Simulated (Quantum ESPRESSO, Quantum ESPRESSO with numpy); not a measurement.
## BAs: electron mobility, acoustic against temperature, fitted and tested on a withheld row

System: BAs, 2 B and 2 As in the cell, space group P6_3mc. Cell as run: a = 3.341, b = 3.341, c = 5.531 Å, angles 90.0, 90.0, 120.0°, 4 atoms. From the study “What limits the mobility in BAs”.

Method: DFT LDA, scalar-relativistic, plane waves, GBRV ultrasoft pseudopotentials (Quantum ESPRESSO 7.5). Settings shared by all rows: cutoff 40 Ry, fixed occupations. Two models stand side by side: the polaron model dresses the carrier and counts polar modes alone, while the relaxation-time model keeps the bare mass and adds acoustic and impurity scattering, so their mobilities need not agree. Hellwarth's formula also reads low where kT is well under the phonon energy, by about 3kT/2ħω. These are closed-form models on parabolic, isotropic bands, good for trends. They leave out intervalley, optical deformation and piezoelectric scattering, so where polar coupling is weak the mobilities can be several times too high, for holes up to ten times.

Models at n = N_ionised = 1e16 cm^-3; no intervalley or optical deformation scattering.

Results; the value marked ? is withheld:

```csv
temperature (K),"electron mobility, acoustic (cm²/Vs)"
100,9860
150,5370
200,3490
300,1900
400,1230
500,882
700,?
```

Fit the rows given and predict the electron mobility, acoustic at temperature = 700 K.

**Law.** Phonon-limited mobilities often follow a power of the temperature over a limited range, a straight line of ln μ against ln T. Only rows from 200 K up are used. In symbols, ln μ = c0 + c1 ln T, with electron mobility, acoustic in cm²/Vs.

**Fit.** Least squares on 4 rows: the means are 5.80205 for ln T and 7.40107 for ln μ; the sums about the means are Sxx = 0.469506 and Sxy = -0.705294. So c1 = Sxy/Sxx = -1.5022 and c0 = 7.40107 − c1 × 5.80205 = 16.117.

```csv
temperature (K),ln T,ln μ,computed,fit,computed − fit
200,5.2983,8.1577,3490,3490.8,-0.8
300,5.7038,7.5496,1900,1898.4,1.6
400,5.9915,7.1148,1230,1232.2,-2.2
500,6.2146,6.7822,882,881.3,0.7
```

The exponent is c1 = -1.5, so μ goes as T^-1.5 over this range. This recovers the T^(−3/2) law that the deformation-potential formula has built in.

**Prediction.** At temperature = 700 K, ln T = 6.5511, the fit gives ln μ = 6.2759, so the law predicts 531.6 cm²/Vs. The computed value is 533 cm²/Vs, 1.4 above the prediction. The row lies beyond the fitted rows, so this is an extrapolation.

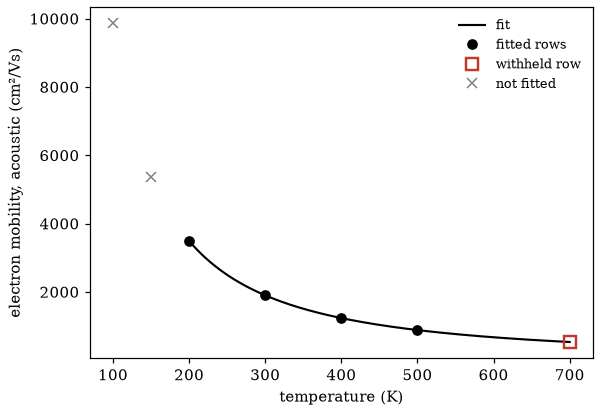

The rows, the fitted law and the withheld row.

Wall times in the study that this comes from, which may hold more runs than are used here (LDA, BAs, 4 atoms, cutoff 40 Ry), on shared hosts:

| program | run | k-mesh | dense mesh | hardware | runs | wall time |
| --- | --- | --- | --- | --- | --- | --- |
| Quantum ESPRESSO's pw.x | SCF | 6×6×4 | – | 4 MPI ranks of Intel Xeon Platinum 8488C (Sapphire Rapids) | 1 | 3.5 s |
| Quantum ESPRESSO's pw.x | cell relaxation | 9×9×4 | – | 4 MPI ranks of Intel Xeon Platinum 8488C (Sapphire Rapids) | 1 | 20 s |
| Quantum ESPRESSO's pw.x | SCF | 9×9×4 | – | 4 MPI ranks of Intel Xeon Platinum 8488C (Sapphire Rapids) | 1 | 5.4 s |
| Quantum ESPRESSO's pw.x | states at fixed density | 24×24×10 | 24×24×10 | 4 MPI ranks of Intel Xeon Platinum 8488C (Sapphire Rapids) | 1 | 30 s |
| Quantum ESPRESSO's pw.x | bands at fixed density | – | – | 4 MPI ranks of Intel Xeon Platinum 8488C (Sapphire Rapids) | 8 | 2.1 to 14 s each |
| Quantum ESPRESSO's pw.x | relaxation of atoms | 6×6×4 | – | 4 MPI ranks of Intel Xeon Platinum 8488C (Sapphire Rapids) | 6 | 4.5 to 9.8 s each |
| Quantum ESPRESSO's ph.x | phonons by linear response | 9×9×4 | – | 4 MPI ranks of Intel Xeon Platinum 8488C (Sapphire Rapids) | 1 | 70 s |
| Quantum ESPRESSO's dynmat.x | zone-centre modes, IR and Raman | 9×9×4 | – | 1 thread of Intel Xeon Platinum 8488C (Sapphire Rapids) | 3 | 0.63 to 0.64 s each |

Each time is that of one step. Some steps read the files of earlier runs, which need not all be listed here.

[Launcher and loader lines and one remark on files are left out of these logs.]

[Logs are printed without paths, hosts, clocks, repeated set-up lines and the standing remarks that a program may print on its own settings, such as how far it seeks lower states.]

[Hosts, paths, dates, database ids (printed as entryN), source tags and the programs' standing remarks are cut or masked in the printed files.]
